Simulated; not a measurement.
# ε₂ of TiO₂ by PBEsol, r²SCAN and PBE

Rutile (TiO₂), space group P4₂/mnm (No. 136), a = 4.592 Å and c = 2.957 Å. The same cell was run with PBEsol, r²SCAN and PBE on 6 × 6 × 8 k-points, from independent transitions between the bands. The plot shows ε₂ for a field along the optic axis.

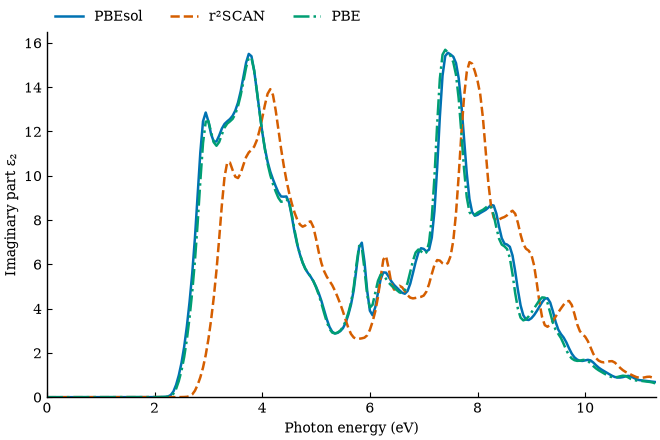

| functional | smallest vertical gap (eV) | ε∞, field along the optic axis |
| --- | --- | --- |
| PBEsol | 1.86 | 9.05 |
| r²SCAN | 2.23 | 7.77 |
| PBE | 1.90 | 8.90 |

r²SCAN opens the widest vertical gap, 2.23 eV, 0.37 eV more than PBEsol, and has the lowest ε∞. Small bumps can be left over from the k-mesh. The attraction between electron and hole is left out; it would move strength to lower energies. Local fields are left out. All of these functionals as a rule give too small a gap.

Values given without a source come from calculations.

Wall times of the underlying runs (SCF and optical response, TiO2, 6 atoms, k-mesh 5×5×8, dense mesh 6×6×8), all on 4 threads of Arm Neoverse N1, shared host:

| level | cutoff | wall time |
| --- | --- | --- |
| PBE | 420 eV | 57 s |
| r2SCAN | 500 eV | 82 s |
| PBEsol | 420 eV | 35 s |
